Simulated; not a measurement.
**Single-point calculation of LuSb**

LuSb (Fm-3m, 2 atoms in the cell), computed with DFT, PBE, plane waves, PAW, no spin polarisation.

The structure derives from a Materials Project entry. Figures and captions count atoms from 1; the log counts them from 0 in places.

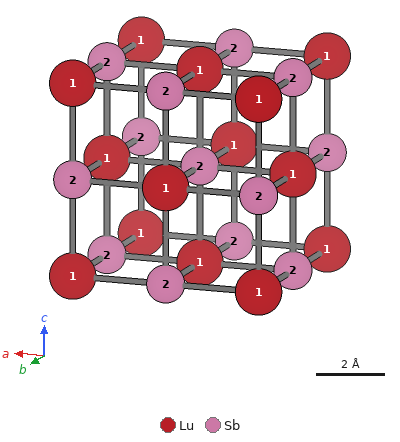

**Figure 1.** The structure as given in the input (ball-and-stick view of the cell 4 times as large as that of the calculation, set on its symmetry axes, seen at an oblique angle; atoms are numbered from 1 in the order of the input). Near neighbours in the crystal (not all of them lie inside the picture): Lu has 6 Sb at 2.95 Å; Sb has 6 Lu at 2.95 Å.

**Results in brief**

- outcome: converged
- space group (tolerance 0.01 Å): Fm-3m (225)
- electrons treated: 40
- free energy: −21218.8078 eV
- Fermi energy: 13.627 eV
- gap on the k-point mesh: none (metallic)
- pressure: 7.05 GPa
- largest force (length of the vector): under 0.001 eV/Å
- hardware: 1 thread of Intel Xeon @ 2.50GHz (Skylake/Cascade Lake), 189 GiB of memory available, shared host
- wall time: 4 s
- peak memory: 0.34 GiB

**Remarks**

Settings chosen away from the usual ones: volume x 0.91. These settings are looser than, or depart from, a standard set-up, so the numbers are not reference values for this system. Results for this metal are sensitive to the k-point mesh.

**Input file**
```yaml
crystal:
  lattice:
    - [0.0, 2.9521333487, 2.9521333487]
    - [2.9521333487, 0.0, 2.9521333487]
    - [2.9521333487, 2.9521333487, 0.0]
  atoms:
    - { symbol: Lu, position: [0.0, 0.0, 0.0] }
    - { symbol: Sb, position: [0.5, 0.5, 0.5] }
basis:
  ecutwfc: 420
kpoints:
  mp_grid: { grid: [6, 6, 6] }
hamiltonian:
  xc: pbe
scf:
  occupations: { method: fermi_dirac, width: 0.15 }
output:
  forces: true
  stress: true
  eigenvalues: true
```

Run as:
```bash
dft run input.yaml --threads 1 --pin off --max-ram 2560MiB --backend cpu --events-out ev --progress --plain --runs-dir out
```

**What the program printed**
```
band count auto-derived: 25 (N_el = 40.0; filled up to band 20; 24 by the electrons, moments and atoms)
Engine: dft, x86_64-unknown-linux-gnu
Pseudopotentials: kind: paw
Pseudopotential: Lu, paw, valence charge 25, recommended cutoff 420 eV (normal), Lu.paw
Pseudopotential: Sb, paw, valence charge 15, recommended cutoff 420 eV (normal), Sb.paw
Functional definition: PBE
  parameter kappa = 0.804
  parameter beta = 0.06672455060314922
  exchange = pbe_x(kappa = kappa, mu = beta*pi^2/3)
  correlation = pbe_c(beta = beta)
Crystal: 2 atoms, lattice volume = 51.456 Å³
Basis set: ecut = 420 eV, 965 PW (Γ), exchange–correlation on 60×60×60 points (8 copies of the dense FFT grid, shifted against one another)
Bands: 25, of which v1, the nominal top of the filled ones, is band 20 counted from 1 (19 counted from 0)
Symmetry: 48 space group operations
Space group: Fm-3m (ITA 225), of the structure as read, at distance tolerance 3.7e-5 Å
k-points: 16 of 216
Non-local potential: Lu, projectors of the file, l = 0: 3, l = 1: 2, l = 2: 2, l = 3: 3
Non-local potential: Sb, projectors of the file, l = 0: 2, l = 1: 2, l = 2: 2, l = 3: 2
PAW form: soft (Blöchl's): semilocal exchange-correlation on the pseudo side does not see the compensation charge
PAW one-centre angular grid: Lu, 590 points (default); XC on 64 Gauss nodes
PAW one-centre angular grid: Sb, 590 points (default); XC on 64 Gauss nodes
Initial density: superposition of atomic densities (neutral atoms: chi_scale 0, normalization atom), corrected by the library's trained network
Initial wavefunctions: pseudopotential atomic-orbital guess
Functional: x = pbe(κ = 0.804, μ = 0.2195149727645171), c = pbe(β = 0.06672455060314922)
SCF iter   1: F=—  HF=-21218.811522 eV  |F-HF|=—  |Δ(HF+E_count)|=         —  Δρ=7.76e-4  dr2=2.88e-4  ethr=1.77e-3  ⟨swp⟩=5.6  Hψ=1898  notcnv=0
preconditioner: auto → none  [insulator: Δε(μ)=0.720 eV  Ē_g=17.907 eV  σ=0.150 eV  W_gap=0.69  n_scr=14 (ndim 8)  ℏωp=31.9 eV  f_vac=0.000  D(μ)=0.35/eV (n_scr^D=0)  ε∞_Penn≈4.2]
SCF iter   2: F=—  HF=-21218.808371 eV  |F-HF|=—  |Δ(HF+E_count)|=   3.15e-3  Δρ=9.07e-4  dr2=2.41e-4  ethr=7.19e-7  ⟨swp⟩=5.3  Hψ=1444  notcnv=0
SCF iter   3: F=—  HF=-21218.807822 eV  |F-HF|=—  |Δ(HF+E_count)|=   5.49e-4  Δρ=3.84e-4  dr2=4.43e-5  ethr=6.03e-7  ⟨swp⟩=3.0  Hψ=865  notcnv=0
SCF iter   4: F=—  HF=-21218.807838 eV  |F-HF|=—  |Δ(HF+E_count)|=   1.62e-5  Δρ=2.17e-4  dr2=8.26e-6  ethr=1.11e-7  ⟨swp⟩=2.1  Hψ=681  notcnv=0
SCF iter   5: F=—  HF=-21218.807847 eV  |F-HF|=—  |Δ(HF+E_count)|=   8.32e-6  Δρ=5.69e-5  dr2=2.67e-6  ethr=2.07e-8  ⟨swp⟩=3.0  Hψ=918  notcnv=0
SCF iter   6: F=—  HF=-21218.807845 eV  |F-HF|=—  |Δ(HF+E_count)|=   1.41e-6  Δρ=1.22e-5  dr2=2.55e-8  ethr=2.50e-10  ⟨swp⟩=8.1  Hψ=3106  notcnv=0
SCF iter   7: F=-21218.807845 eV  HF=-21218.807845 eV  |F-HF|=2.60e-8  |Δ(HF+E_count)|=   1.04e-7  Δρ=3.51e-6  dr2=1.30e-9  ethr=6.39e-11  ⟨swp⟩=5.7  Hψ=1801  notcnv=0
SCF 1 converged in 7 iterations: F = -21218.807845 eV  dr2 = 1.30e-9
  greatest PAW one-centre occupation: 0.998 electrons in one spin orbital (limit 2), on the Lu atom at site 0 (counted from 0), in its partial waves of l = 0
SCF converged after 7 iterations
Free energy (F): -21218.807845 eV
Harris-Foulkes:  -21218.807845 eV  (|F-HF|=2.60e-8)
Internal energy: -21218.779997 eV  (E = F + TS)
E sigma→0 (E₀):  -21218.793921 eV
Entropy (-TS):   -0.027848 eV (-13.924 meV/atom)
Fermi energy:    13.626520 eV
--- Per-component energies (eV) ---
  E_band       = -110.765719
  E_kinetic    = 630.812754
  E_local      = -8281.655073  (includes V_loc(G=0)·N_el)
  E_nonlocal   = 939.522081
  E_hartree    = 3551.849732
  E_xc         = -359.107280
  E_vxc        = -358.005225  (∫ρ·V_xc dr)
  E_paw        = -11951.295643  (= ΣΔE_a)
  E_vpaw       = -145.138387  (= ΣTr[D̂ρ^β])
  E_aug_tail   = 0.000032  (compensation charges beyond the density's cutoff)
  E_ewald      = -5748.906601
  E_smearing   = -0.027848  (= −TS)
  E_closure    = 0.000000  (closes the sum)
  Σ components = -21218.807845   (vs F -21218.807845, Δ=0.00e0)
--- Forces (eV/Å), atoms counted from 1 ---
  atom   1  Lu    -0.00000000     0.00000000     0.00000000
  atom   2  Sb     0.00000000    -0.00000000     0.00000000
  max |Σ_I F_I| component: 8.27e-29 eV/Å
--- Stress (GPa, compression-positive) ---
        7.046870       0.000000      -0.000000
        0.000000       7.046870      -0.000000
        0.000000      -0.000000       7.046870
  P = ⅓ Tr σ = 7.0469 GPa (70.469 kbar)
--- Band table (eV; the first three rows and the last of 16) ---
  k-point 0: bands = ["-42.5676", "-14.4437", "-14.4437", "-14.3995", "-14.3995", "-14.3995", "-13.2564", "-13.2564", "-13.2564", "2.9358", "8.6183", "8.6183", "8.6183", "8.6440", "8.6784", "8.6784", "8.6784", "14.7733", "14.7733", "14.7733", "14.9247", "14.9247", "14.9247", "15.7769", "15.7769"]
  k-point 1: bands = ["-42.5671", "-14.4622", "-14.4622", "-14.4010", "-14.3983", "-14.3983", "-13.2771", "-13.2360", "-13.2360", "3.2972", "8.6125", "8.6289", "8.6289", "8.6481", "8.6724", "8.6724", "8.6787", "12.3615", "13.2976", "13.2976", "15.4176", "15.4176", "15.6050", "17.6241", "17.6241"]
  k-point 2: bands = ["-42.5661", "-14.4981", "-14.4981", "-14.4045", "-14.3954", "-14.3954", "-13.3175", "-13.1969", "-13.1969", "4.2347", "8.5994", "8.6527", "8.6527", "8.6566", "8.6628", "8.6628", "8.6794", "9.8791", "12.1496", "12.1496", "16.0347", "16.3928", "16.3928", "19.3115", "19.9266"]
  k-point 15: bands = ["-42.5651", "-14.4779", "-14.4418", "-14.4012", "-14.3942", "-14.3890", "-13.3187", "-13.2965", "-13.2448", "4.8388", "8.6340", "8.6415", "8.6541", "8.6613", "8.6628", "8.6688", "8.6763", "10.4895", "11.3157", "11.3482", "15.2468", "16.3376", "17.3895", "18.0978", "18.4203"]
```
